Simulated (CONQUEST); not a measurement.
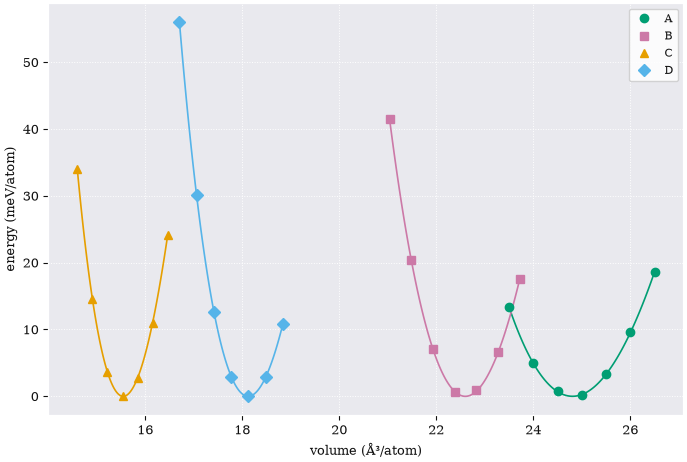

Plotted: energy against volume, with one curve for each element, for Au, Hf, Pd and Sc (all in space group P6_3/mmc (No. 194)). The labels are replaced by letters.

Calculation (CONQUEST 1.3): DFT in numerical atomic orbitals with pseudopotentials, no spin polarisation; energies at scaled volumes of the given cell, shape and fractions fixed, counted from the fit's minimum, third-order Birch-Murnaghan fit. Level: PBE.

- occupations: Fermi–Dirac
- smearing width: 0.05 eV
- potentials: PseudoDojo NC PBE

Question: Which letter stands for which compound?

Answer: A: Sc; B: Hf; C: Pd; D: Au.

Note: spin-orbit coupling left out, heavy elements (Au); shape and atomic fractions are frozen while scaling, which makes layered, chain and framework solids too stiff.

Timing: 4 timed runs behind this (PBE equation of state) needed 5.4 to 25 min of wall time each, on one thread of various AMD EPYC and Intel Xeon processors. The hosts were shared with other jobs.
